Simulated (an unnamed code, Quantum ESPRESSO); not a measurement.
# MgTe (F-43m): what goes wrong in a phonon run

Aim: a sound run on MgTe (F-43m), then inputs with one fault each.

Program: Quantum ESPRESSO 7.5. Level of theory: DFT PBE, scalar-relativistic, plane waves, SSSP efficiency pseudopotentials. Results are calculated unless marked as measured.

## 1. Starting point

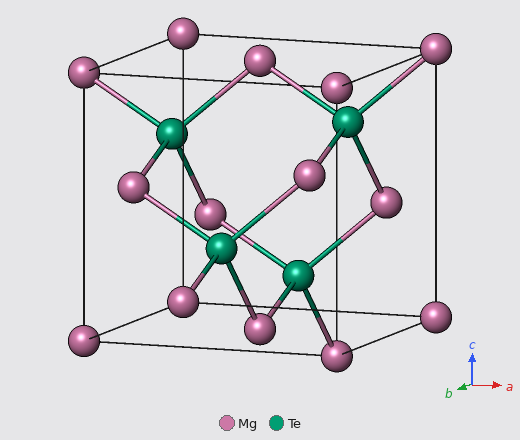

The cell as given, from a free direction (magnesium pink, tellurium teal). This picture shows the conventional cell, with its axes. Bonds to atoms that aren't drawn are left out. Some periodic images of atoms are drawn too.

Coordinates:

```cif
data_structure
_symmetry_space_group_name_H-M 'F-43m'
_symmetry_Int_Tables_number 216
_cell_length_a 6.5048
_cell_length_b 6.5048
_cell_length_c 6.5048
_cell_angle_alpha 90.000
_cell_angle_beta 90.000
_cell_angle_gamma 90.000
_cell_volume 275.23
loop_
_atom_site_label
_atom_site_type_symbol
_atom_site_symmetry_multiplicity
_atom_site_Wyckoff_symbol
_atom_site_fract_x
_atom_site_fract_y
_atom_site_fract_z
_atom_site_occupancy
Mg1 Mg 4 a 0.00000 0.00000 0.00000 1
Te1 Te 4 c 0.75000 0.25000 0.75000 1
```

## 2. Self-consistent run for the response

Perturbation theory inherits every error of the wavefunctions, so the threshold is set near the limit of the arithmetic. With a gap, occupations are fixed, which also allows the response to an electric field.

scf.in reads:

```
&control
   calculation = 'scf'
   prefix = 'x'
   outdir = './tmp'
   pseudo_dir = './pseudo'
   tprnfor = .true.
   tstress = .true.
/
&system
   ibrav = 0
   nat = 2
   ntyp = 2
   ecutwfc = 60.0
   ecutrho = 480.0
   occupations = 'fixed'
   nbnd = 6
/
&electrons
   conv_thr = 1.0d-12
   mixing_beta = 0.7
   electron_maxstep = 100
/
ATOMIC_SPECIES
 Mg     24.3050  Mg.upf
 Te    127.6000  Te.upf
CELL_PARAMETERS angstrom
    -3.252391021    0.000000000    3.252391021
     0.000000000    3.252391021    3.252391021
    -3.252391021    3.252391021    0.000000000
ATOMIC_POSITIONS crystal
 Mg     0.000000000   0.000000000   0.000000000
 Te     0.750000000   0.750000000   0.750000000
K_POINTS automatic
 6 6 6 0 0 0
```

Launch:

```
$ OMP_NUM_THREADS=1 mpirun -n 4 pw.x -nk 4 -in scf.in > scf.out
```

The log of the run:

```text
[banners, grids, parts of the stress and lines that vanish by symmetry left out]
Program PWSCF v.7.5
     file Mg.upf: wavefunction(s)  3S renormalized
     Message from routine setup:
[...]
kinetic-energy cutoff     =      60.0000  Ry
     charge density cutoff     =     480.0000  Ry
     scf convergence threshold =      1.0E-12
[...]
Exchange-correlation= SLA  PW   PBE  PBE
                           (   1   4   3   4   0   0   0)
[...]
24 Sym. Ops. (no inversion) found
[...]
number of k points=    16
[...]
End of self-consistent calculation
[...]
highest occupied, lowest unoccupied level (ev):     2.1006    4.4391
!    total energy              =     -60.24579757 Ry
[...]
convergence has been achieved in  13 iterations
[...]
atom    1 type  1   force =    -0.00000000    0.00000000   -0.00000000
     atom    2 type  2   force =     0.00000000   -0.00000000    0.00000000
     Total force =     0.000000     Total SCF correction =     0.000000
[...]
total   stress  (Ry/bohr**3)                   (kbar)     P=       -0.00
[...]
XML data file, charge density, pseudopotentials, collected wavefunctions

   JOB DONE.
```

The job ended after 6.8 s (4 MPI ranks of Arm Neoverse V1, shared host; 27 s of CPU time).

Numbers from this step:

```
volume per atom   : 34.40 Å³
pressure          : 0 GPa
gap on the k-mesh : 2.338 eV
```

The cell stands at 0 GPa, close enough for phonons.

## 3. Phonons on a q mesh

Linear response treats each wavevector in the unit cell, with no supercell; the 2×2×2 mesh fixes the range of the force constants to be had.

ph.in reads:

```
phonons
&inputph
   prefix = 'x'
   outdir = './tmp'
   fildyn = 'x.dyn'
   tr2_ph = 1.0d-18
   epsil = .true.
   ldisp = .true.
   nq1 = 2
   nq2 = 2
   nq3 = 2
/
```

Launch:

```
$ OMP_NUM_THREADS=1 mpirun -n 4 ph.x -nk 4 -in ph.in > ph.out
```

The log of the run:

```text
[banners, grids, parts of the stress and lines that vanish by symmetry left out]
[banner, memory and clock lines left out]
Program PHONON v.7.5

     ./tmp/x.save/

     file Mg.upf: wavefunction(s)  3S renormalized

     IMPORTANT: XC functional enforced from input :
     Exchange-correlation= PBE
                           (   1   4   3   4   0   0   0)
     Any further DFT definition will be discarded
     Please, verify this is what you really want

     G-vector sticks info

     Reading collected, re-writing distributed wavefunctions in ./tmp/

     Dynamical matrices for ( 2, 2, 2)  uniform grid of q-points
     (   3 q-points):
       N         xq(1)         xq(2)         xq(3)
       1   0.000000000   0.000000000   0.000000000
       2   0.353553391  -0.353553391   0.353553391
       3   0.000000000  -0.707106781   0.000000000

     Number and degeneracy of irreps per q-point
       N         xq(1)         xq(2)         xq(3)   N irreps
       1   0.000000000   0.000000000   0.000000000       2
        3   3
       2   0.353553391  -0.353553391   0.353553391       4
        1   1   2   2
       3   0.000000000  -0.707106781   0.000000000       4
[...]
Calculation of q =    0.0000000   0.0000000   0.0000000

     phonons

     bravais-lattice index     =            0
     lattice parameter (alat)  =       8.6919  a.u.
     unit-cell volume          =     464.3387 (a.u.)^3
     number of atoms/cell      =            2
     number of atomic types    =            2
     kinetic-energy cut-off    =      60.0000  Ry
     charge density cut-off    =     480.0000  Ry
     convergence threshold     =      1.0E-18
     beta                      =       0.7000
     number of iterations used =            4
     Exchange-correlation= PBE
                           (   1   4   3   4   0   0   0)

     celldm(1)=    8.69194  celldm(2)=    0.00000  celldm(3)=    0.00000
     celldm(4)=    0.00000  celldm(5)=    0.00000  celldm(6)=    0.00000

     crystal axes: (cart. coord. in units of alat)
               a(1) = ( -0.7071  0.0000  0.7071 )
               a(2) = (  0.0000  0.7071  0.7071 )
               a(3) = ( -0.7071  0.7071  0.0000 )

     reciprocal axes: (cart. coord. in units 2 pi/alat)
               b(1) = ( -0.7071 -0.7071  0.7071 )
               b(2) = (  0.7071  0.7071  0.7071 )
               b(3) = ( -0.7071  0.7071 -0.7071 )

     Atoms inside the unit cell:

     Cartesian axes

     site n.  atom      mass           positions (alat units)
        1  Mg     24.3050   tau(    1) = (    0.00000    0.00000    0.00000  )
        2  Te    127.6000   tau(    2) = (   -1.06066    1.06066    1.06066  )

     Computing dynamical matrix for
                    q = (   0.0000000   0.0000000   0.0000000 )

     25 Sym.Ops. (with q -> -q+G )

     G cutoff =  918.5752  (  82675 G-vectors)     FFT grid: ( 64, 64, 64)
     G cutoff =  459.2876  (  29123 G-vectors)  smooth grid: ( 45, 45, 45)
     number of k points=    16

     PseudoPot. # 1 for Mg read from file:
     ./pseudo/Mg.upf
     Pseudo is Projector augmented-wave + core cor, Zval =  2.0
     Shape of augmentation charge: PSQ

     PseudoPot. # 2 for Te read from file:
     ./pseudo/Te.upf
     Pseudo is Ultrasoft + core correction, Zval =  6.0

     Mode symmetry, T_d (-43m)  point group:

     Electric field:
     Dielectric constant
     Born effective charges in two ways

     Atomic displacements:
     There are    2 irreducible representations

     Representation     1      3 modes -  To be done

     Representation     2      3 modes -  To be done

     Alpha used in Ewald sum =   2.8000

     Electric Fields Calculation

      iter #   1   av.it.:   7.4
      thresh= 1.000E-02 alpha_mix =  0.700 |ddv_scf|^2 =  9.220E-08

      [... iterations left out ...]
      iter #   8   av.it.:  12.9
      thresh= 1.342E-10 alpha_mix =  0.700 |ddv_scf|^2 =  1.249E-19

     End of electric fields calculation

          Dielectric constant in cartesian axis

          (       5.648712939       0.000000000      -0.000000000 )
          (       0.000000000       5.648712939      -0.000000000 )
          (      -0.000000000      -0.000000000       5.648712939 )

          Effective charges (d Force / dE) in cartesian axis without acoustic sum rule applied (asr)

           atom    1  Mg    Mean Z*:        1.92920
      Ex  (        1.92920        0.00000       -0.00000 )
      Ey  (        0.00000        1.92920       -0.00000 )
      Ez  (       -0.00000       -0.00000        1.92920 )
           atom    2  Te    Mean Z*:       -1.97071
      Ex  (       -1.97071        0.00000        0.00000 )
      Ey  (        0.00000       -1.97071        0.00000 )
      Ez  (        0.00000        0.00000       -1.97071 )

          Effective charges Sum: Mean:       -0.04151
             -0.04151        0.00000        0.00000
              0.00000       -0.04151        0.00000
              0.00000        0.00000       -0.04151

          Effective charges (d Force / dE) in cartesian axis with asr applied:
           atom    1  Mg    Mean Z*:        1.94996
      E*x (        1.94996       -0.00000       -0.00000 )
      E*y (       -0.00000        1.94996       -0.00000 )
      E*z (       -0.00000       -0.00000        1.94996 )
           atom    2  Te    Mean Z*:       -1.94996
      E*x (       -1.94996        0.00000        0.00000 )
      E*y (        0.00000       -1.94996        0.00000 )
      E*z (        0.00000        0.00000       -1.94996 )

     Representation #   1 modes #   1   2   3

     Self-consistent Calculation

      iter #   1   av.it.:   5.5
      thresh= 1.000E-02 alpha_mix =  0.700 |ddv_scf|^2 =  8.415E-09

      [... iterations left out ...]
      iter #   8   av.it.:  14.0
      thresh= 1.016E-10 alpha_mix =  0.700 |ddv_scf|^2 =  1.775E-20

     End of self-consistent calculation

     Convergence has been achieved

     Representation #   2 modes #   4   5   6

     Self-consistent Calculation

[...]
[... iterations left out ...]
[...]
End of self-consistent calculation

     Convergence has been achieved

     Number of q in the star =    1
     List of q in the star:
[...]
Dielectric constant in cartesian axis

          (       5.648712939       0.000000000      -0.000000000 )
          (       0.000000000       5.648712939      -0.000000000 )
          (      -0.000000000      -0.000000000       5.648712939 )

          Effective charges (d Force / dE) in cartesian axis without acoustic sum rule applied (asr)

           atom    1  Mg    Mean Z*:        1.92920
      Ex  (        1.92920        0.00000       -0.00000 )
      Ey  (        0.00000        1.92920       -0.00000 )
      Ez  (       -0.00000       -0.00000        1.92920 )
           atom    2  Te    Mean Z*:       -1.97071
      Ex  (       -1.97071        0.00000        0.00000 )
      Ey  (        0.00000       -1.97071        0.00000 )
      Ez  (        0.00000        0.00000       -1.97071 )

          Effective charges Sum: Mean:       -0.04151
             -0.04151        0.00000        0.00000
              0.00000       -0.04151        0.00000
              0.00000        0.00000       -0.04151

          Effective charges (d Force / dE) in cartesian axis with asr applied:
           atom    1  Mg    Mean Z*:        1.94996
      E*x (        1.94996       -0.00000       -0.00000 )
      E*y (       -0.00000        1.94996       -0.00000 )
      E*z (       -0.00000       -0.00000        1.94996 )
           atom    2  Te    Mean Z*:       -1.94996
      E*x (       -1.94996        0.00000        0.00000 )
      E*y (        0.00000       -1.94996        0.00000 )
      E*z (        0.00000        0.00000       -1.94996 )

          Effective charges (d P / du) in cartesian axis

           atom      1Mg
      Px  (        1.92920       -0.00000       -0.00000 )
      Py  (       -0.00000        1.92920        0.00000 )
      Pz  (       -0.00000        0.00000        1.92920 )
           atom      2Te
      Px  (       -1.97072       -0.00000       -0.00000 )
      Py  (       -0.00000       -1.97072       -0.00000 )
      Pz  (       -0.00000       -0.00000       -1.97072 )

     Diagonalizing the dynamical matrix

     q = (    0.000000000   0.000000000   0.000000000 )

 **************************************************************************
     freq (    1) =      -0.027410 [THz] =      -0.914294 [cm-1]
     freq (    2) =      -0.027410 [THz] =      -0.914294 [cm-1]
     freq (    3) =      -0.027410 [THz] =      -0.914294 [cm-1]
     freq (    4) =       6.940479 [THz] =     231.509462 [cm-1]
     freq (    5) =       6.940479 [THz] =     231.509462 [cm-1]
     freq (    6) =       6.940479 [THz] =     231.509462 [cm-1]
 **************************************************************************

     Mode symmetry, T_d (-43m)  point group:

     freq (   1-   3) =         -0.9  [cm-1]   --> T_2  G_15 P_4   I+R
     freq (   4-   6) =        231.5  [cm-1]   --> T_2  G_15 P_4   I+R

     Calculation of q =    0.3535534  -0.3535534   0.3535534
     [... set-up and bands at k+q left out ...]

     Mode symmetry, C_3v (3m)   point group:

     Atomic displacements:
     There are    4 irreducible representations

     Representation     1      1 modes -  To be done

     Representation     2      1 modes -  To be done

[...]
Message from routine init_vloc:
     Interpolation table for Vloc re-allocated

     Alpha used in Ewald sum =   2.8000

     Representation #   1 mode #   1

     Self-consistent Calculation

[...]
[... iterations left out ...]
[...]
End of self-consistent calculation

     Convergence has been achieved

     Representation #   2 mode #   2

     Self-consistent Calculation

[...]
End of self-consistent calculation

     Convergence has been achieved

     Representation #   3 modes #   3   4

[...]
Convergence has been achieved

     Representation #   4 modes #   5   6

[...]
Convergence has been achieved

     Number of q in the star =    4
     List of q in the star:
[...]
Diagonalizing the dynamical matrix

     q = (    0.353553391  -0.353553391   0.353553391 )

 **************************************************************************
     freq (    1) =       1.191182 [THz] =      39.733553 [cm-1]
     freq (    2) =       1.191182 [THz] =      39.733553 [cm-1]
     freq (    3) =       3.453114 [THz] =     115.183473 [cm-1]
     freq (    4) =       6.781715 [THz] =     226.213678 [cm-1]
     freq (    5) =       6.781715 [THz] =     226.213678 [cm-1]
     freq (    6) =       7.803159 [THz] =     260.285378 [cm-1]
 **************************************************************************

     Mode symmetry, C_3v (3m)   point group:

     freq (   1-   2) =         39.7  [cm-1]   --> E    L_3
     freq (   3-   3) =        115.2  [cm-1]   --> A_1  L_1
     freq (   4-   5) =        226.2  [cm-1]   --> E    L_3
     freq (   6-   6) =        260.3  [cm-1]   --> A_1  L_1

     Calculation of q =    0.0000000  -0.7071068   0.0000000
     [... set-up and bands at k+q left out ...]

     Mode symmetry, D_2d (-42m) point group:

     Atomic displacements:
     There are    4 irreducible representations

[...]
Representation     3      2 modes -  To be done

     Representation     4      2 modes -  To be done

     Alpha used in Ewald sum =   2.8000

     Representation #   1 mode #   1

[...]
Convergence has been achieved

     Representation #   2 mode #   2

[...]
Convergence has been achieved

     Representation #   3 modes #   3   4

     Self-consistent Calculation

[...]
[... iterations left out ...]
[...]
End of self-consistent calculation

     Convergence has been achieved

     Representation #   4 modes #   5   6

     Self-consistent Calculation

      iter #   1   av.it.:   3.5
      thresh= 1.000E-02 alpha_mix =  0.700 |ddv_scf|^2 =  3.084E-09

      [... iterations left out ...]
      iter #   7   av.it.:  14.2
      thresh= 3.582E-10 alpha_mix =  0.700 |ddv_scf|^2 =  4.651E-19

     End of self-consistent calculation

     Convergence has been achieved

     Number of q in the star =    3
     List of q in the star:
[...]
2   0.000000000   0.000000000  -0.707106781
          3  -0.707106781   0.000000000   0.000000000

     Diagonalizing the dynamical matrix

     q = (    0.000000000  -0.707106781   0.000000000 )

 **************************************************************************
     freq (    1) =       1.659182 [THz] =      55.344364 [cm-1]
     freq (    2) =       1.659182 [THz] =      55.344364 [cm-1]
     freq (    3) =       3.513561 [THz] =     117.199794 [cm-1]
     freq (    4) =       6.503299 [THz] =     216.926717 [cm-1]
     freq (    5) =       6.503299 [THz] =     216.926717 [cm-1]
     freq (    6) =       8.249597 [THz] =     275.176952 [cm-1]
 **************************************************************************

     Mode symmetry, D_2d (-42m) point group:

     freq (   1-   2) =         55.3  [cm-1]   --> E    X_5  W_3
     freq (   3-   3) =        117.2  [cm-1]   --> A_1  X_1  W_1
     freq (   4-   5) =        216.9  [cm-1]   --> E    X_5  W_3
     freq (   6-   6) =        275.2  [cm-1]   --> B_2  X_3  W_2
```

Elapsed: 4 min, on 4 MPI ranks; 16 min of CPU time.

This step gave:

| Quantity | Value |
| --- | --- |
| miss of the charge sum rule | 0.04151 e |
| largest acoustic frequency at the zone centre before the sum rule | -0.91 cm⁻¹ |
| highest optical zone-centre mode (no LO-TO term) | 231.5 cm⁻¹ |
| lowest optical zone-centre mode | 231.5 cm⁻¹ |
| mean high-frequency dielectric constant | 5.649 |
| largest Born charge in size (third of the trace) | 1.971 e |
| lowest mode on the q mesh (acoustic ones at the zone centre apart) | 39.73 cm⁻¹ |

(Part 1 of 2 ends here.)

[Host names and launcher messages were left out of these logs when they were recorded.]

[Logs are printed without paths, hosts, clocks, repeated set-up lines and the standing remarks that a program may print on its own settings, such as how far it seeks lower states.]

[Hosts, paths, dates, database ids (printed as entryN), source tags and the programs' standing remarks are cut or masked in the printed files.]
